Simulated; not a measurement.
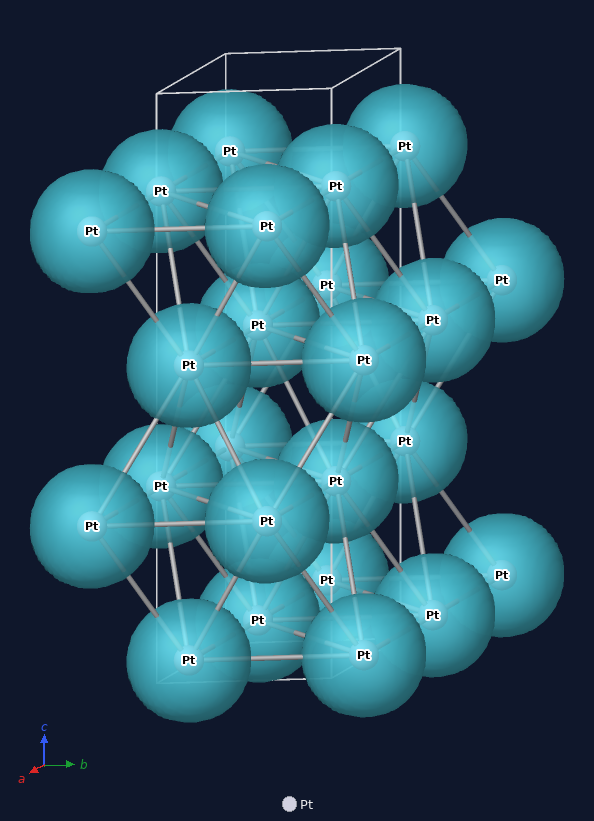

The picture shows: Pt. Isosurface of the valence charge density (pseudo) at 1 e/Å³ (cyan), seen slightly off an axis. Sticks mark near contacts.

Space group Cmcm; a point of a scan over the structure, not its minimum; a structure from a database of computed crystals, not necessarily the ambient phase; PAW files of the earlier set (soft_1).

All numbers below come from DFT LDA, scalar-relativistic, plane waves, PAW.

The density is the valence pseudo-density of a PAW calculation; it isn't the true density close to the nuclei.

Input

```
crystal:
  lattice:
    - [2.708294587, 0.0, 0.0]
    - [-1.3541472935, 2.3454519133, 0.0]
    - [0.0, 0.0, 9.3530207388]
  atoms:
    - { symbol: Pt, position: [0.6389534573, 0.2779069145, 0.375] }
    - { symbol: Pt, position: [0.6389534573, 0.2779069145, 0.875] }
    - { symbol: Pt, position: [0.3610465427, 0.7220930855, 0.125] }
    - { symbol: Pt, position: [0.3610465427, 0.7220930855, 0.625] }
basis:
  ecutwfc: 420
kpoints:
  mp_grid: { grid: [18, 18, 6] }
hamiltonian:
  xc: lda
  pseudopotentials: { kind: paw, paw: { folder: soft_1 } }
scf:
  occupations: { method: gaussian, width: 0.15 }
output:
  forces: true
  stress: true
  eigenvalues: true
  write_density: true
  write_potential: true
  elf: true
  volumetric_format: npy
```

Run with:

```sh
dft run input.yaml --threads 4 --pin off --max-ram 8192MiB --backend cpu --events-out ev --progress --plain --runs-dir out
```

### Which contacts does the surface bridge?

At this value the density breaks into separate islands; it holds about 75 % of the electrons treated as valence (semicore included). It bridges none of the near contacts. It is pinched off along the sampled Pt–Pt (2.68 Å) and Pt–Pt (2.90 Å) contacts. On the grid the lowest density along these lines, outside the cores, is 0.45 e/Å³ (Pt–Pt, 2.68 Å) and 0.31 e/Å³ (Pt–Pt, 2.90 Å).

### Does the calculation give a band gap?

It is gapless in this calculation (a metal or semimetal).

Cost: the LDA single point behind this (4 atoms in its input) needed 15 s of wall time on 4 threads of Arm Neoverse V1, with a peak memory of 0.83 GiB. The host was shared with other jobs. The program was a development build.
